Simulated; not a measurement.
Molecular dynamics of C$_{3}$H$_{5}$In (part 1 of 2)

The run: molecular dynamics of C$_{3}$H$_{5}$In. Method and program: RKS BLYP-d4/def2-SVP.

The geometry comes from this level: PBE0-D4/def2-TZVP. Figures and captions count atoms from 1; the log counts them from 0 in places.

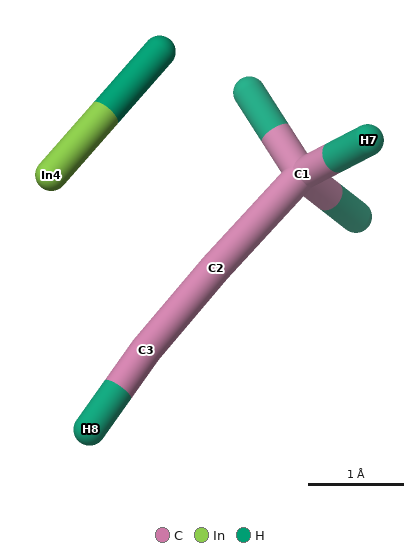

Figure 1. The structure as given in the input (stick view, seen at a tilt; atoms are numbered from 1 in the order of the input). Sticks mark near contacts. Bond lengths as drawn: C–C 1.21 to 1.45 Å, C–H 1.06 to 1.09 Å and H–In 1.85 Å.

## Input
```yaml
crystal:
  periodic: [false, false, false]
  atoms:
    - {symbol: C, position_ang: [0.175108, 0.952473, -0.848694]}
    - {symbol: C, position_ang: [0.255956, -0.433647, -0.434453]}
    - {symbol: C, position_ang: [0.350046, -1.604001, -0.150062]}
    - {symbol: In, position_ang: [-0.754257, -1.023241, 2.390488]}
    - {symbol: H, position_ang: [0.557763, 1.058988, -1.867820]}
    - {symbol: H, position_ang: [-0.856935, 1.303838, -0.819094]}
    - {symbol: H, position_ang: [0.759357, 1.588338, -0.182520]}
    - {symbol: H, position_ang: [0.482401, -2.652309, -0.017293]}
    - {symbol: H, position_ang: [-0.881039, 0.763261, 1.912351]}
basis:
  gaussian: {orbitals: def2-SVP}
hamiltonian: {xc: {name: BLYP}, dispersion: d4}
md: {timestep: 1 fs, n_steps: 50, ensemble: nve, temperature: 1500, initial_velocities: maxwell_boltzmann, seed: 352}
```

Hardware: 2 threads of Arm Neoverse V2, 23 GiB of memory available, shared host.

Run as:
```bash
dft run in.yaml --threads 2 --pin off --events-out ev --progress --plain --max-ram 4352MiB
```

## What the program printed
```
Functional definition: BLYP
  name "BLYP"
  cite "Becke, Phys. Rev. A 38, 3098 (1988) doi:10.1103/PhysRevA.38.3098"
  cite "Lee, Yang & Parr, Phys. Rev. B 37, 785 (1988) doi:10.1103/PhysRevB.37.785"
  parameter beta = 0.0042
  parameter a = 0.04918
  parameter b = 0.132
  parameter c = 0.2533
  parameter d = 0.349
  exchange = b88_x(beta = beta)
  correlation = lyp_c(a = a, b = b, c = c, d = d)
1080 factors; their error is unknown
mean field evaluation 1: about -8348.9770 eV, gradient 5.8e1 eV
mean field evaluation 2: about -8274.5447 eV, gradient 1.4e2 eV
mean field evaluation 4: about -8358.5754 eV, gradient 1.1e1 eV
mean field evaluation 8: about -8358.9249 eV, gradient 2.0e-1 eV
mean field evaluation 16: about -8358.8981 eV, gradient 4.2e-4 eV
mean field -8358.89811183 eV, -307.1838397453 hartree, gradient 3.1e-5 eV, S^2 0.000000; 0 other end points of the search recorded, 0 dependent functions left out
the calculation of the forces begins
reference -8358.89844745 eV, -307.1838520789 hartree; 22, 22 occupied and 71, 71 virtual orbitals, 1080 factors
md step     0: t =     0.00 fs  T =  1500.0 K  F+E_penalty+E_count = -8359.34285095 eV  E_kin = 1.357230 eV  conserved = -8357.98562096 eV  (29 SCF iters)
these checks for a lower state are left out or cut short: starts, cluster_reference, orbital_swaps, neighbouring_geometries, increment
1080 factors; their error is unknown
mean field -8358.87079257 eV, -307.1828357807 hartree, gradient 1.4e-5 eV, S^2 0.000000; 0 other end points of the search recorded, 0 dependent functions left out
the calculation of the forces begins
reference -8358.87112897 eV, -307.1828481432 hartree; 22, 22 occupied and 71, 71 virtual orbitals, 1080 factors
md step     1: t =     1.00 fs  T =  1475.8 K  F+E_penalty+E_count = -8359.31499670 eV  E_kin = 1.335320 eV  conserved = -8357.97967705 eV  (31 SCF iters, 5 dispersion substeps)
[... from here on the SCF iterations and repeated set-up lines of each step are left out, up to the last step ...]
md step     2: t =     2.00 fs  T =  1228.0 K  F+E_penalty+E_count = -8359.07852118 eV  E_kin = 1.111086 eV  conserved = -8357.96743559 eV  (31 SCF iters, 5 dispersion substeps)
md step     3: t =     3.00 fs  T =   941.0 K  F+E_penalty+E_count = -8358.81042977 eV  E_kin = 0.851392 eV  conserved = -8357.95903825 eV  (31 SCF iters, 5 dispersion substeps)
md step     4: t =     4.00 fs  T =   757.2 K  F+E_penalty+E_count = -8358.64134080 eV  E_kin = 0.685109 eV  conserved = -8357.95623185 eV  (31 SCF iters, 5 dispersion substeps)
md step     5: t =     5.00 fs  T =   725.6 K  F+E_penalty+E_count = -8358.61532676 eV  E_kin = 0.656572 eV  conserved = -8357.95875519 eV  (30 SCF iters, 5 dispersion substeps)
md step     6: t =     6.00 fs  T =   801.7 K  F+E_penalty+E_count = -8358.69177506 eV  E_kin = 0.725372 eV  conserved = -8357.96640282 eV  (31 SCF iters, 5 dispersion substeps)
md step     7: t =     7.00 fs  T =   858.1 K  F+E_penalty+E_count = -8358.75329185 eV  E_kin = 0.776433 eV  conserved = -8357.97685898 eV  (31 SCF iters, 5 dispersion substeps)
md step     8: t =     8.00 fs  T =   748.6 K  F+E_penalty+E_count = -8358.65731801 eV  E_kin = 0.677324 eV  conserved = -8357.97999363 eV  (31 SCF iters, 5 dispersion substeps)
md step     9: t =     9.00 fs  T =   496.4 K  F+E_penalty+E_count = -8358.40766909 eV  E_kin = 0.449170 eV  conserved = -8357.95849954 eV  (30 SCF iters, 5 dispersion substeps)
md step    10: t =    10.00 fs  T =   435.6 K  F+E_penalty+E_count = -8358.33923929 eV  E_kin = 0.394147 eV  conserved = -8357.94509253 eV  (32 SCF iters, 5 dispersion substeps)
md step    11: t =    11.00 fs  T =   698.6 K  F+E_penalty+E_count = -8358.60974814 eV  E_kin = 0.632144 eV  conserved = -8357.97760431 eV  (30 SCF iters, 5 dispersion substeps)
md step    12: t =    12.00 fs  T =   888.2 K  F+E_penalty+E_count = -8358.79066895 eV  E_kin = 0.803664 eV  conserved = -8357.98700498 eV  (31 SCF iters, 5 dispersion substeps)
md step    13: t =    13.00 fs  T =   793.5 K  F+E_penalty+E_count = -8358.69043039 eV  E_kin = 0.717955 eV  conserved = -8357.97247528 eV  (31 SCF iters, 5 dispersion substeps)
md step    14: t =    14.00 fs  T =   581.2 K  F+E_penalty+E_count = -8358.48560730 eV  E_kin = 0.525925 eV  conserved = -8357.95968231 eV  (31 SCF iters, 5 dispersion substeps)
md step    15: t =    15.00 fs  T =   456.5 K  F+E_penalty+E_count = -8358.36771460 eV  E_kin = 0.413025 eV  conserved = -8357.95468974 eV  (31 SCF iters, 5 dispersion substeps)
md step    16: t =    16.00 fs  T =   509.3 K  F+E_penalty+E_count = -8358.41697366 eV  E_kin = 0.460863 eV  conserved = -8357.95611064 eV  (30 SCF iters, 5 dispersion substeps)
md step    17: t =    17.00 fs  T =   717.9 K  F+E_penalty+E_count = -8358.61201539 eV  E_kin = 0.649586 eV  conserved = -8357.96242921 eV  (31 SCF iters, 5 dispersion substeps)
md step    18: t =    18.00 fs  T =   974.6 K  F+E_penalty+E_count = -8358.85418116 eV  E_kin = 0.881797 eV  conserved = -8357.97238369 eV  (30 SCF iters, 5 dispersion substeps)
md step    19: t =    19.00 fs  T =  1118.8 K  F+E_penalty+E_count = -8358.99433453 eV  E_kin = 1.012329 eV  conserved = -8357.98200510 eV  (31 SCF iters, 5 dispersion substeps)
md step    20: t =    20.00 fs  T =  1032.9 K  F+E_penalty+E_count = -8358.91304551 eV  E_kin = 0.934630 eV  conserved = -8357.97841568 eV  (31 SCF iters, 5 dispersion substeps)
md step    21: t =    21.00 fs  T =   851.7 K  F+E_penalty+E_count = -8358.72193088 eV  E_kin = 0.770636 eV  conserved = -8357.95129483 eV  (31 SCF iters, 5 dispersion substeps)
md step    22: t =    22.00 fs  T =   929.1 K  F+E_penalty+E_count = -8358.79807386 eV  E_kin = 0.840662 eV  conserved = -8357.95741196 eV  (31 SCF iters, 5 dispersion substeps)
md step    23: t =    23.00 fs  T =  1183.7 K  F+E_penalty+E_count = -8359.05780036 eV  E_kin = 1.071063 eV  conserved = -8357.98673782 eV  (30 SCF iters, 5 dispersion substeps)
md step    24: t =    24.00 fs  T =  1222.2 K  F+E_penalty+E_count = -8359.08804505 eV  E_kin = 1.105873 eV  conserved = -8357.98217194 eV  (31 SCF iters, 5 dispersion substeps)
md step    25: t =    25.00 fs  T =  1019.1 K  F+E_penalty+E_count = -8358.88974164 eV  E_kin = 0.922080 eV  conserved = -8357.96766197 eV  (31 SCF iters, 5 dispersion substeps)
md step    26: t =    26.00 fs  T =   771.9 K  F+E_penalty+E_count = -8358.65821638 eV  E_kin = 0.698444 eV  conserved = -8357.95977200 eV  (31 SCF iters, 5 dispersion substeps)
md step    27: t =    27.00 fs  T =   616.3 K  F+E_penalty+E_count = -8358.51610337 eV  E_kin = 0.557603 eV  conserved = -8357.95850074 eV  (31 SCF iters, 5 dispersion substeps)
md step    28: t =    28.00 fs  T =   580.1 K  F+E_penalty+E_count = -8358.48606612 eV  E_kin = 0.524896 eV  conserved = -8357.96117029 eV  (31 SCF iters, 5 dispersion substeps)
md step    29: t =    29.00 fs  T =   623.9 K  F+E_penalty+E_count = -8358.52986311 eV  E_kin = 0.564498 eV  conserved = -8357.96536491 eV  (31 SCF iters, 5 dispersion substeps)
md step    30: t =    30.00 fs  T =   683.6 K  F+E_penalty+E_count = -8358.58763850 eV  E_kin = 0.618564 eV  conserved = -8357.96907429 eV  (29 SCF iters, 5 dispersion substeps)
md step    31: t =    31.00 fs  T =   699.3 K  F+E_penalty+E_count = -8358.60663746 eV  E_kin = 0.632766 eV  conserved = -8357.97387138 eV  (30 SCF iters, 5 dispersion substeps)
md step    32: t =    32.00 fs  T =   619.3 K  F+E_penalty+E_count = -8358.53485078 eV  E_kin = 0.560341 eV  conserved = -8357.97451022 eV  (30 SCF iters, 5 dispersion substeps)
md step    33: t =    33.00 fs  T =   525.9 K  F+E_penalty+E_count = -8358.42818212 eV  E_kin = 0.475874 eV  conserved = -8357.95230785 eV  (29 SCF iters, 5 dispersion substeps)
md step    34: t =    34.00 fs  T =   698.2 K  F+E_penalty+E_count = -8358.59057687 eV  E_kin = 0.631774 eV  conserved = -8357.95880333 eV  (31 SCF iters, 5 dispersion substeps)
md step    35: t =    35.00 fs  T =  1035.5 K  F+E_penalty+E_count = -8358.92451608 eV  E_kin = 0.936941 eV  conserved = -8357.98757529 eV  (30 SCF iters, 5 dispersion substeps)
md step    36: t =    36.00 fs  T =  1151.0 K  F+E_penalty+E_count = -8359.02319507 eV  E_kin = 1.041483 eV  conserved = -8357.98171230 eV  (31 SCF iters, 5 dispersion substeps)
md step    37: t =    37.00 fs  T =  1034.3 K  F+E_penalty+E_count = -8358.90307873 eV  E_kin = 0.935866 eV  conserved = -8357.96721283 eV  (30 SCF iters, 5 dispersion substeps)
md step    38: t =    38.00 fs  T =   882.7 K  F+E_penalty+E_count = -8358.75894228 eV  E_kin = 0.798693 eV  conserved = -8357.96024910 eV  (31 SCF iters, 5 dispersion substeps)
md step    39: t =    39.00 fs  T =   815.9 K  F+E_penalty+E_count = -8358.69812959 eV  E_kin = 0.738246 eV  conserved = -8357.95988365 eV  (31 SCF iters, 5 dispersion substeps)
md step    40: t =    40.00 fs  T =   845.7 K  F+E_penalty+E_count = -8358.72779247 eV  E_kin = 0.765223 eV  conserved = -8357.96256922 eV  (30 SCF iters, 5 dispersion substeps)
md step    41: t =    41.00 fs  T =   929.2 K  F+E_penalty+E_count = -8358.80677333 eV  E_kin = 0.840753 eV  conserved = -8357.96601993 eV  (30 SCF iters, 5 dispersion substeps)
md step    42: t =    42.00 fs  T =  1004.5 K  F+E_penalty+E_count = -8358.88021521 eV  E_kin = 0.908868 eV  conserved = -8357.97134732 eV  (30 SCF iters, 5 dispersion substeps)
md step    43: t =    43.00 fs  T =   979.5 K  F+E_penalty+E_count = -8358.86715442 eV  E_kin = 0.886235 eV  conserved = -8357.98091924 eV  (31 SCF iters, 5 dispersion substeps)
md step    44: t =    44.00 fs  T =   762.6 K  F+E_penalty+E_count = -8358.66517727 eV  E_kin = 0.690059 eV  conserved = -8357.97511871 eV  (31 SCF iters, 5 dispersion substeps)
md step    45: t =    45.00 fs  T =   538.8 K  F+E_penalty+E_count = -8358.43263712 eV  E_kin = 0.487508 eV  conserved = -8357.94512954 eV  (30 SCF iters, 5 dispersion substeps)
md step    46: t =    46.00 fs  T =   637.9 K  F+E_penalty+E_count = -8358.54455098 eV  E_kin = 0.577141 eV  conserved = -8357.96741026 eV  (31 SCF iters, 5 dispersion substeps)
md step    47: t =    47.00 fs  T =   820.0 K  F+E_penalty+E_count = -8358.72808704 eV  E_kin = 0.741976 eV  conserved = -8357.98611131 eV  (30 SCF iters, 5 dispersion substeps)
md step    48: t =    48.00 fs  T =   772.7 K  F+E_penalty+E_count = -8358.67262281 eV  E_kin = 0.699110 eV  conserved = -8357.97351265 eV  (31 SCF iters, 5 dispersion substeps)
md step    49: t =    49.00 fs  T =   596.1 K  F+E_penalty+E_count = -8358.50112614 eV  E_kin = 0.539337 eV  conserved = -8357.96178960 eV  (31 SCF iters, 5 dispersion substeps)
these checks for a lower state are left out or cut short: starts, cluster_reference, orbital_swaps, neighbouring_geometries, increment
1080 factors; their error is unknown
mean field -8357.95498794 eV, -307.1491805813 hartree, gradient 2.3e-5 eV, S^2 0.000000; 0 other end points of the search recorded, 0 dependent functions left out
the calculation of the forces begins
reference -8357.95533273 eV, -307.1491932522 hartree; 22, 22 occupied and 71, 71 virtual orbitals, 1080 factors
1080 factors; their error is unknown
mean field evaluation 416: about -8357.5082 eV, gradient 1.3e1 eV
mean field -8357.95498794 eV, -307.1491805813 hartree, gradient 2.3e-5 eV, S^2 0.000000; 1 other end points of the search recorded, 0 dependent functions left out
the calculation of the forces begins
reference -8357.95533273 eV, -307.1491932522 hartree; 22, 22 occupied and 71, 71 virtual orbitals, 1080 factors
md step    50: t =    50.00 fs  T =   467.3 K  F+E_penalty+E_count = -8358.38094920 eV  E_kin = 0.422811 eV  conserved = -8357.95813788 eV  (30 SCF iters, 5 dispersion substeps)
```

The run behind this (9 atoms in its input) needed 65 s of wall time on 2 threads of Arm Neoverse V2. The machine was shared, so the time is rough. The program was a development build.
